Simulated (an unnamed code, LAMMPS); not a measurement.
# Which site? As in place of Si in glassy 72SiO2-6Al2O3-22SrO (mol %) (93 atoms)

Aim: make As in place of Si at several sites of glassy 72SiO2-6Al2O3-22SrO (mol %) (93 atoms), relax each, and compare their energies.

Calculated with the unnamed code; Kohn-Sham DFT, PBE, PAW (set soft_2), plane waves.

**1. Starting point**

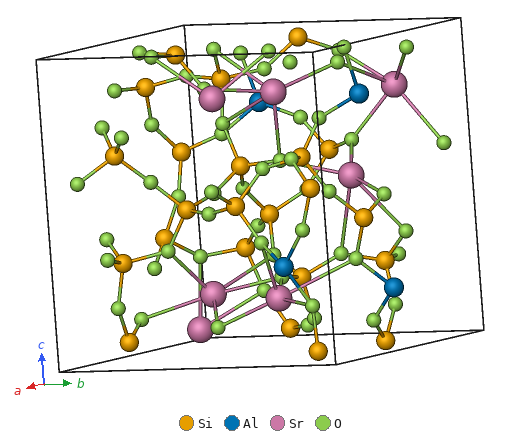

Start, viewed slightly off an axis; silicon orange, aluminium blue, strontium pink, oxygen green. Bonds to atoms that aren't drawn are left out.

The cell holds 93 atoms: 23 Si, 4 Al, 7 Sr and 59 O. Its edges and angles: a = 11.074 Å, b = 11.074 Å, c = 11.074 Å, α = 90.0°, β = 90.0°, γ = 90.0°. 93 atoms (23 Si, 4 Al, 7 Sr, 59 O) placed at random at 2.81 g/cm³, melted at 4000 K for 10 ps at fixed volume with the Morse and Coulomb pair potential with partial charges (Pedone, Malavasi, Menziani, Cormack and Segre, J. Phys. Chem. B 110, 11780 (2006)). Quenched from 4000 K to 300 K at 10 K/ps and fixed volume, held 10 ps at zero pressure, then minimised at fixed cell.

Limits known from the start: The quench rate of 10 K/ps is many orders above laboratory rates, so the cell is likely richer in defects and strain than a real sample. The starting topology of bonds comes from the classical model, and needn't be the one that DFT or experiment would give. The Brillouin zone is sampled at Γ only, in a cell whose shortest periodic width is 11 Å.

**2. Single point at the start**

A single point comes first, to see the forces before anything moves.

Input file input.yaml:

```yaml
crystal:
  lattice:
    - [11.07404, 0.0, 0.0]
    - [0.0, 11.07404, 0.0]
    - [0.0, 0.0, 11.07404]
  atoms:
    - { symbol: Si, position: [0.12729, 0.55876, 0.60343] }
    - { symbol: Si, position: [0.72966, 0.11387, 0.06314] }
    - { symbol: Si, position: [0.37875, 0.56299, 0.22281] }
    - { symbol: Si, position: [0.47361, 0.42284, 0.59169] }
    - { symbol: Si, position: [0.08433, 0.20772, 0.29244] }
    - { symbol: Si, position: [0.86122, 0.60518, 0.50081] }
    - { symbol: Si, position: [0.77406, 0.38116, 0.98079] }
    - { symbol: Si, position: [0.72839, 0.35505, 0.48136] }
    - { symbol: Si, position: [0.40649, 0.06458, 0.84426] }
    - { symbol: Si, position: [0.78317, 0.8122, 0.64515] }
    - { symbol: Si, position: [0.64673, 0.94806, 0.43279] }
    - { symbol: Si, position: [0.2385, 0.53692, 0.97552] }
    - { symbol: Si, position: [0.25936, 0.39808, 0.41442] }
    - { symbol: Si, position: [0.42175, 0.34706, 0.86624] }
    - { symbol: Si, position: [0.24033, 0.08647, 0.6183] }
    - { symbol: Si, position: [0.87032, 0.86993, 0.03202] }
    - { symbol: Si, position: [0.05788, 0.33382, 0.02883] }
    - { symbol: Si, position: [0.996, 0.95376, 0.56507] }
    - { symbol: Si, position: [0.81399, 0.15841, 0.32398] }
    - { symbol: Si, position: [0.29367, 0.03233, 0.34919] }
    - { symbol: Si, position: [0.85257, 0.17723, 0.67122] }
    - { symbol: Si, position: [0.22506, 0.78474, 0.25331] }
    - { symbol: Si, position: [0.37414, 0.8463, 0.01175] }
    - { symbol: Al, position: [0.53039, 0.97531, 0.19616] }
    - { symbol: Al, position: [0.0965, 0.30163, 0.75731] }
    - { symbol: Al, position: [0.69067, 0.98808, 0.83369] }
    - { symbol: Al, position: [0.94845, 0.81031, 0.31187] }
    - { symbol: Sr, position: [0.56781, 0.61223, 0.83472] }
    - { symbol: Sr, position: [0.71387, 0.65721, 0.18956] }
    - { symbol: Sr, position: [0.38355, 0.77096, 0.54403] }
    - { symbol: Sr, position: [0.15304, 0.82522, 0.80773] }
    - { symbol: Sr, position: [0.55666, 0.33606, 0.19256] }
    - { symbol: Sr, position: [0.14322, 0.05528, 0.04042] }
    - { symbol: Sr, position: [0.93401, 0.58858, 0.85354] }
    - { symbol: O, position: [0.99111, 0.9111, 0.96946] }
    - { symbol: O, position: [0.06406, 0.25258, 0.15203] }
    - { symbol: O, position: [0.4685, 0.56486, 0.60565] }
    - { symbol: O, position: [0.73872, 0.4428, 0.10384] }
    - { symbol: O, position: [0.33337, 0.97764, 0.94314] }
    - { symbol: O, position: [0.1729, 0.09015, 0.27654] }
    - { symbol: O, position: [0.18374, 0.20638, 0.66802] }
    - { symbol: O, position: [0.7846, 0.67112, 0.61152] }
    - { symbol: O, position: [0.54269, 0.02621, 0.84938] }
    - { symbol: O, position: [0.1439, 0.44532, 0.04543] }
    - { symbol: O, position: [0.33641, 0.03908, 0.71781] }
    - { symbol: O, position: [0.46958, 0.36798, 0.72839] }
    - { symbol: O, position: [0.94798, 0.25872, 0.73772] }
    - { symbol: O, position: [0.594, 0.38581, 0.51787] }
    - { symbol: O, position: [0.76642, 0.98733, 0.99061] }
    - { symbol: O, position: [0.73878, 0.28332, 0.35173] }
    - { symbol: O, position: [0.713, 0.84997, 0.76194] }
    - { symbol: O, position: [0.13271, 0.97781, 0.61501] }
    - { symbol: O, position: [0.32955, 0.44112, 0.29106] }
    - { symbol: O, position: [0.36453, 0.36725, 0.50973] }
    - { symbol: O, position: [0.39204, 0.75667, 0.90724] }
    - { symbol: O, position: [0.08769, 0.76046, 0.25974] }
    - { symbol: O, position: [0.7813, 0.26217, 0.57744] }
    - { symbol: O, position: [0.18841, 0.5016, 0.48395] }
    - { symbol: O, position: [0.33074, 0.57166, 0.0854] }
    - { symbol: O, position: [0.98492, 0.90757, 0.43144] }
    - { symbol: O, position: [0.52096, 0.95966, 0.49471] }
    - { symbol: O, position: [0.48977, 0.87146, 0.08933] }
    - { symbol: O, position: [0.16247, 0.30032, 0.36907] }
    - { symbol: O, position: [0.99074, 0.5929, 0.5612] }
    - { symbol: O, position: [0.86518, 0.69029, 0.38225] }
    - { symbol: O, position: [0.15316, 0.6347, 0.92161] }
    - { symbol: O, position: [0.51077, 0.37732, 0.9704] }
    - { symbol: O, position: [0.51657, 0.56598, 0.23722] }
    - { symbol: O, position: [0.72922, 0.87533, 0.52812] }
    - { symbol: O, position: [0.92729, 0.3772, 0.99111] }
    - { symbol: O, position: [0.95555, 0.18058, 0.34928] }
    - { symbol: O, position: [0.80571, 0.47653, 0.47295] }
    - { symbol: O, position: [0.92607, 0.854, 0.65328] }
    - { symbol: O, position: [0.26694, 0.83266, 0.11687] }
    - { symbol: O, position: [0.19314, 0.67879, 0.63944] }
    - { symbol: O, position: [0.60189, 0.09523, 0.12316] }
    - { symbol: O, position: [0.4069, 0.04951, 0.26516] }
    - { symbol: O, position: [0.26526, 0.88932, 0.34959] }
    [... 9 atom lines left out ...]
    - { symbol: O, position: [0.31286, 0.44727, 0.8844] }
    - { symbol: O, position: [0.28358, 0.08789, 0.48091] }
    - { symbol: O, position: [0.87921, 0.8662, 0.17837] }
    - { symbol: O, position: [0.11247, 0.25731, 0.91692] }
    - { symbol: O, position: [0.74557, 0.46037, 0.86693] }
    - { symbol: O, position: [0.10972, 0.4542, 0.70668] }
kpoints:
  mp_grid: { grid: [1, 1, 1] }
hamiltonian:
  xc: pbe
scf:
  occupations: { method: fermi_dirac, width: 0.025 }
output:
  forces: true
```

On the command line:

```sh
$ dft run input.yaml --threads 4 --pin off --max-ram 8192MiB --backend cpu --events-out ev --progress --plain --runs-dir out
```

Numbers of over 12 decimals in the logs are rounded to 6 here.

Output:

```text
[...]
Pseudopotentials: kind: paw
Pseudopotential: Si, paw, valence charge 4, recommended cutoff 420 eV (normal), Si.paw
Pseudopotential: Al, paw, valence charge 3, recommended cutoff 420 eV (normal), Al.paw
Pseudopotential: Sr, paw, valence charge 10, recommended cutoff 420 eV (normal), Sr.paw
Pseudopotential: O, paw, valence charge 6, recommended cutoff 420 eV (normal), O.paw
[...]
Crystal: 93 atoms, lattice volume = 1358.058 Å³
Basis set: ecut = 420 eV, 26745 PW (Γ), exchange–correlation on 150×150×150 points (8 copies of the dense FFT grid, shifted against one another)
Bands: 357, of which v1, the nominal top of the filled ones, is band 264 counted from 1 (263 counted from 0)
Symmetry: 1 space group operations
Space group: P1 (ITA 1), of the structure as read, at distance tolerance 1.1e-4 Å
k-points: 1
[...]
Initial density: superposition of atomic densities (neutral atoms: chi_scale 0, normalization atom), corrected by the library's trained network
Initial wavefunctions: pseudopotential atomic-orbital guess
[...]
SCF iter   1: F=—  HF=-75171.037404 eV  |F-HF|=—  |Δ(HF+E_count)|=         —  Δρ=1.86e-3  dr2=4.94e-2  ethr=1.77e-3  ⟨swp⟩=8.0  Hψ=1995  notcnv=0  defer=51
preconditioner: auto → Resta (q_TF=auto, 2.331 Å⁻¹)  ε∞=3.2  [insulator: Δε(μ)=3.024 eV  Ē_g=15.527 eV  σ=0.025 eV  W_gap=1.00  n_scr=256 (ndim 8)  ℏωp=22.8 eV  f_vac=0.147  D(μ)=0.00/eV (n_scr^D=0)  ε∞_Penn≈3.2]
SCF iter   2: F=—  HF=-75171.047247 eV  |F-HF|=—  |Δ(HF+E_count)|=   9.84e-3  Δρ=9.93e-4  dr2=1.22e-2  ethr=9.35e-6  ⟨swp⟩=2.0  Hψ=677  notcnv=0  defer=89
SCF iter   3: F=—  HF=-75171.051863 eV  |F-HF|=—  |Δ(HF+E_count)|=   4.62e-3  Δρ=4.66e-4  dr2=3.74e-3  ethr=2.32e-6  ⟨swp⟩=2.0  Hψ=481  notcnv=0  defer=38
automatic band count: iteration 3 solves 306 bands in place of 357: the levels show a gap, and the empty bands left out lie too high to hold charge; the band table lists the bands solved (type scf.n_extra_bands for more)
SCF iter   4: F=—  HF=-75171.052002 eV  |F-HF|=—  |Δ(HF+E_count)|=   1.40e-4  Δρ=1.29e-4  dr2=2.83e-4  ethr=7.09e-7  ⟨swp⟩=2.0  Hψ=478  notcnv=0  defer=38
SCF iter   5: F=—  HF=-75171.052093 eV  |F-HF|=—  |Δ(HF+E_count)|=   9.04e-5  Δρ=7.99e-5  dr2=7.73e-5  ethr=5.36e-8  ⟨swp⟩=2.0  Hψ=476  notcnv=0  defer=38
SCF iter   6: F=—  HF=-75171.049961 eV  |F-HF|=—  |Δ(HF+E_count)|=   2.13e-3  Δρ=2.42e-5  dr2=7.67e-6  ethr=1.46e-8  ⟨swp⟩=3.0  Hψ=509  notcnv=0  defer=38
SCF iter   7: F=—  HF=-75171.049964 eV  |F-HF|=—  |Δ(HF+E_count)|=   2.87e-6  Δρ=8.49e-6  dr2=1.00e-6  ethr=1.45e-9  ⟨swp⟩=2.0  Hψ=498  notcnv=0  defer=38
SCF iter   8: F=—  HF=-75171.049965 eV  |F-HF|=—  |Δ(HF+E_count)|=   8.09e-7  Δρ=5.98e-6  dr2=4.07e-7  ethr=1.90e-10  ⟨swp⟩=2.0  Hψ=483  notcnv=0  defer=38
SCF iter   9: F=-75171.049965 eV  HF=-75171.049965 eV  |F-HF|=1.14e-8  |Δ(HF+E_count)|=   1.32e-8  Δρ=1.35e-6  dr2=2.38e-8  ethr=1.89e-11  ⟨swp⟩=3.0  Hψ=1085  notcnv=0
SCF 1 converged in 9 iterations: F = -75171.049965 eV  dr2 = 2.38e-8
[...]
SCF converged after 9 iterations
Free energy (F): -75171.049965 eV
Harris-Foulkes:  -75171.049965 eV  (|F-HF|=1.14e-8)
Internal energy: -75171.049965 eV  (E = F + TS)
E sigma→0 (E₀):  -75171.049965 eV
Fermi energy:    5.957262 eV
--- Per-component energies (eV) ---
[...]
Σ components = -75171.049965   (vs F -75171.049965, Δ=0.00e0)
--- Forces (eV/Å), atoms counted from 1 ---
  atom   1  Si    -0.21731630    -1.54278887     0.10337231
  atom   2  Si     0.51778722     0.21644571     1.18666081
  atom   3  Si    -1.94831758     0.10994272    -0.55757082
  atom   4  Si    -0.76518014     0.49118169     0.33560110
[...]
atom  93  O     -0.28158595     0.02961879     0.62066349
  max |Σ_I F_I| component: 4.82e-5 eV/Å
```

Elapsed: 10 s, on 4 threads of Arm Neoverse V2, shared host; peak memory 1.6 GiB.

The r.m.s. force at the start is 0.87 eV/Å.

**3. Relaxation**

The atoms are relaxed in the fixed cell, aiming at the force tolerance of the input.

Input file input.yaml:

```yaml
crystal:
  lattice:
    - [11.07404, 0.0, 0.0]
    - [0.0, 11.07404, 0.0]
    - [0.0, 0.0, 11.07404]
  atoms:
    [... the 93 atom lines of step 2 ...]
kpoints:
  mp_grid: { grid: [1, 1, 1] }
hamiltonian:
  xc: pbe
scf:
  occupations: { method: fermi_dirac, width: 0.025 }
output:
  forces: true
relax:
  f_tol: 0.05
  max_steps: 120
```

Output:

```text
[...]
Crystal: 93 atoms, lattice volume = 1358.058 Å³
Basis set: ecut = 420 eV, 26745 PW (Γ), exchange–correlation on 150×150×150 points (8 copies of the dense FFT grid, shifted against one another)
Bands: 357, of which v1, the nominal top of the filled ones, is band 264 counted from 1 (263 counted from 0)
Symmetry: 1 space group operations
[...]
k-points: 1
[...]
SCF iter   1: F=—  HF=-75171.037403 eV  |F-HF|=—  |Δ(HF+E_count)|=         —  Δρ=1.86e-3  dr2=4.94e-2  ethr=1.77e-3  ⟨swp⟩=8.0  Hψ=1995  notcnv=0  defer=51
[...]
SCF iter   6: F=-75171.049962 eV  HF=-75171.049961 eV  |F-HF|=8.36e-7  |Δ(HF+E_count)|=   8.04e-6  Δρ=2.36e-5  dr2=7.60e-6  ethr=1.18e-8  ⟨swp⟩=4.0  Hψ=1068  notcnv=0
SCF 1 converged in 6 iterations: F = -75171.049962 eV  dr2 = 7.60e-6
[...]
relax step   1: F+E_penalty+E_count = -75171.04996214 eV  Δ(F+E_penalty+E_count) = +0.000e0 eV  max|allowed force component| = 3.141e0 eV/Å  Δτ_max = 0.0000 Å  (6 SCF iters, dr2 threshold 6.25e-5 eV, accepted)
[...]
relax step   2: F+E_penalty+E_count = -75173.47535743 eV  Δ(F+E_penalty+E_count) = -2.425e0 eV  max|allowed force component| = 1.432e0 eV/Å  Δτ_max = 0.1950 Å  (6 SCF iters, dr2 threshold 1.00e-4 eV, accepted)
[...]
relax step   3: F+E_penalty+E_count = -75174.92066177 eV  Δ(F+E_penalty+E_count) = -1.445e0 eV  max|allowed force component| = 7.815e-1 eV/Å  Δτ_max = 0.1705 Å  (7 SCF iters, dr2 threshold 1.00e-4 eV, accepted)
relax step   4: F+E_penalty+E_count = -75175.47018884 eV  Δ(F+E_penalty+E_count) = -5.495e-1 eV  max|allowed force component| = 4.767e-1 eV/Å  Δτ_max = 0.2000 Å  (7 SCF iters, dr2 threshold 1.00e-4 eV, accepted)
relax step   5: F+E_penalty+E_count = -75175.57234448 eV  Δ(F+E_penalty+E_count) = -1.022e-1 eV  max|allowed force component| = 3.692e-1 eV/Å  Δτ_max = 0.2000 Å  (6 SCF iters, dr2 threshold 6.77e-5 eV, accepted)
relax step   6: F+E_penalty+E_count = -75175.65126570 eV  Δ(F+E_penalty+E_count) = -7.892e-2 eV  max|allowed force component| = 1.606e-1 eV/Å  Δτ_max = 0.2000 Å  (6 SCF iters, dr2 threshold 5.07e-5 eV, accepted)
relax step   7: F+E_penalty+E_count = -75175.61937285 eV  Δ(F+E_penalty+E_count) = +3.189e-2 eV  max|allowed force component| = 4.370e-1 eV/Å  Δτ_max = 0.2000 Å  (8 SCF iters, dr2 threshold 4.88e-6 eV, rejected (line search))
relax step   8: F+E_penalty+E_count = -75175.67720694 eV  Δ(F+E_penalty+E_count) = -2.594e-2 eV  max|allowed force component| = 1.508e-1 eV/Å  Δτ_max = 0.0455 Å  (10 SCF iters, accepted)
relax step   9: F+E_penalty+E_count = -75175.68511762 eV  Δ(F+E_penalty+E_count) = -7.911e-3 eV  max|allowed force component| = 6.034e-2 eV/Å  Δτ_max = 0.0807 Å  (6 SCF iters, dr2 threshold 4.30e-6 eV, accepted)
[...]
relax step  10: F+E_penalty+E_count = -75175.68658071 eV  Δ(F+E_penalty+E_count) = -1.463e-3 eV  max|allowed force component| = 1.596e-2 eV/Å  Δτ_max = 0.0172 Å  (8 SCF iters, accepted)
SCF converged after 8 iterations
Free energy (F): -75175.686581 eV
[...]
Internal energy: -75175.686581 eV  (E = F + TS)
E sigma→0 (E₀):  -75175.686581 eV
Fermi energy:    5.726154 eV
[...]
--- Forces (eV/Å), atoms counted from 1 ---
  atom   1  Si     0.00488576     0.00308003    -0.00089999
  atom   2  Si    -0.00523010    -0.00878370    -0.00506750
  atom   3  Si     0.00555357    -0.00020212    -0.00163346
  atom   4  Si    -0.00079183     0.00082169     0.00167658
  atom   5  Si     0.00189284    -0.00277119    -0.00406765
  atom   6  Si    -0.00118313     0.00892803    -0.00812340
  atom   7  Si     0.00995108     0.00110510    -0.00812250
  atom   8  Si     0.00058893     0.00230156    -0.00283739
  atom   9  Si    -0.00370025    -0.00614571    -0.00792234
  atom  10  Si     0.00521637    -0.00063243    -0.00689141
  atom  11  Si    -0.00618610    -0.00455872    -0.01152810
  atom  12  Si    -0.00545311    -0.00455480    -0.00217532
  atom  13  Si    -0.00191318     0.00348947     0.00490379
  atom  14  Si     0.00946868     0.00487766     0.00562769
[...]
atom  92  O      0.01596218     0.00812825    -0.00124652
  atom  93  O     -0.00339005     0.00004009     0.00562719
  max |Σ_I F_I| component: 7.62e-5 eV/Å
--- Relaxed structure (10 steps of the walk, 9 accepted, 0 SCFs on fresh bases) ---
  F+E_penalty+E_count = -75175.68658071 eV   max|allowed force component| = 1.596e-2 eV/Å
  atoms:
    - { symbol: Si, position: [0.132526, 0.556884, 0.602899] }
    - { symbol: Si, position: [0.733794, 0.117179, 0.069896] }
    - { symbol: Si, position: [0.382162, 0.569369, 0.214988] }
    - { symbol: Si, position: [0.468060, 0.430344, 0.590547] }
[...]
- { symbol: O, position: [0.121071, 0.445753, 0.698651] }
```

The job ended after 85 s (4 threads; peak memory 1.6 GiB; 5.4 min of CPU time).

The relaxation converged after 10 steps, 4.64 eV below its start, with a largest force component of 0.016 eV/Å.

**4. Single point at the relaxed geometry**

The electronic structure is read at the final geometry, in a run of its own.

Input file input.yaml:

```yaml
crystal:
  lattice:
    - [11.07404, 0.0, 0.0]
    - [0.0, 11.07404, 0.0]
    - [0.0, 0.0, 11.07404]
  atoms:
    - { symbol: Si, position: [0.13253, 0.55688, 0.6029] }
    - { symbol: Si, position: [0.73379, 0.11718, 0.0699] }
    - { symbol: Si, position: [0.38216, 0.56937, 0.21499] }
    - { symbol: Si, position: [0.46806, 0.43034, 0.59055] }
    - { symbol: Si, position: [0.07889, 0.21241, 0.29405] }
    - { symbol: Si, position: [0.86322, 0.60577, 0.50616] }
    [... 81 atom lines left out ...]
    - { symbol: O, position: [0.30027, 0.44036, 0.88078] }
    - { symbol: O, position: [0.28583, 0.08783, 0.48438] }
    - { symbol: O, position: [0.87942, 0.85662, 0.18503] }
    - { symbol: O, position: [0.1061, 0.25627, 0.91829] }
    - { symbol: O, position: [0.7432, 0.47313, 0.8749] }
    - { symbol: O, position: [0.12107, 0.44575, 0.69865] }
kpoints:
  mp_grid: { grid: [1, 1, 1] }
hamiltonian:
  xc: pbe
scf:
  occupations: { method: fermi_dirac, width: 0.025 }
output:
  forces: true
  stress: true
  populations: true
  dos:
    method: { smearing: { sigma: 0.15 } }
    de: 0.1
    projected: { site_lists: { Al: [Al], O: [O], Si: [Si], Sr: [Sr] } }
  eigenvalues: true
  write_density: true
  write_potential: true
  volumetric_format: npy
```

Output:

```text
[...]
Crystal: 93 atoms, lattice volume = 1358.058 Å³
Basis set: ecut = 420 eV, 26745 PW (Γ), exchange–correlation on 150×150×150 points (8 copies of the dense FFT grid, shifted against one another)
Bands: 357, of which v1, the nominal top of the filled ones, is band 264 counted from 1 (263 counted from 0)
Symmetry: 1 space group operations
[...]
k-points: 1
[...]
SCF iter   1: F=—  HF=-75175.675027 eV  |F-HF|=—  |Δ(HF+E_count)|=         —  Δρ=1.82e-3  dr2=5.13e-2  ethr=1.77e-3  ⟨swp⟩=8.0  Hψ=1984  notcnv=0  defer=47
[...]
SCF iter   9: F=-75175.686583 eV  HF=-75175.686583 eV  |F-HF|=6.90e-9  |Δ(HF+E_count)|=   3.68e-8  Δρ=1.52e-6  dr2=2.81e-8  ethr=1.89e-11  ⟨swp⟩=19.0  Hψ=3214  notcnv=0
SCF 1 converged in 9 iterations: F = -75175.686583 eV  dr2 = 2.81e-8
[...]
SCF converged after 9 iterations
Free energy (F): -75175.686583 eV
[...]
Internal energy: -75175.686583 eV  (E = F + TS)
E sigma→0 (E₀):  -75175.686583 eV
Fermi energy:    5.726070 eV
[...]
--- Forces (eV/Å), atoms counted from 1 ---
  atom   1  Si     0.00294194     0.00512850    -0.00196640
  atom   2  Si    -0.00236022    -0.00844576    -0.00784197
  atom   3  Si     0.00592263     0.00078863    -0.00374779
  atom   4  Si    -0.00135204     0.00290686     0.00022394
  atom   5  Si     0.00122503    -0.00270611    -0.00502196
  atom   6  Si    -0.00178208     0.00945840    -0.00651749
  atom   7  Si     0.01137228     0.00011471    -0.00738113
  atom   8  Si     0.00150880     0.00344448    -0.00066191
  atom   9  Si     0.00091250    -0.00840275    -0.00714672
  atom  10  Si     0.00668057    -0.00015641    -0.00327269
  atom  11  Si    -0.00739370    -0.00659983    -0.01054892
  atom  12  Si    -0.00610535    -0.00270115    -0.00060342
  atom  13  Si    -0.00393286     0.00164655     0.00150311
  atom  14  Si     0.00855575     0.00376608     0.00729006
[...]
atom  92  O      0.01556615     0.00856833    -0.00209250
  atom  93  O     -0.00292477     0.00084541     0.00540774
  max |Σ_I F_I| component: 1.36e-4 eV/Å
--- Stress (GPa, compression-positive) ---
        0.198709      -0.020764       0.344096
       -0.020765      -0.927144       0.575051
        0.344093       0.575048      -2.364733
  P = ⅓ Tr σ = -1.0311 GPa (-10.311 kbar)
--- Band table (eV) ---
[...]
--- Löwdin populations: 93 sites ---
  site symbol       q [e]
     0     Si      2.3330
     1     Si      2.2988
     2     Si      2.3370
[...]
92      O      6.8476
  spilling = 0.012990 (of n_electrons = 528.000000)
```

Run time: 17 s. Hardware: 4 threads; peak memory 1.7 GiB.

Read from the output:

```yaml
free_energy: -75175.6866 eV
free_energy_per_atom: -808.3407 eV/atom
scf_cycles: 9
pressure: -1.031 GPa
r_m_s_force_component: 0.00438 eV/Å
longest_force: 0.01789 eV/Å
fermi_energy: 5.726 eV
spacing_of_highest_filled_and_lowest_empty_level: 3.606 eV
spilling_of_the_projection: 0.01299
```

(Continued in part 2 of 3.)

[Logs are printed without paths, hosts, clocks, repeated set-up lines and the standing remarks that a program may print on its own settings, such as how far it seeks lower states.]

[Hosts, paths, dates, database ids (printed as entryN), source tags and the programs' standing remarks are cut or masked in the printed files.]
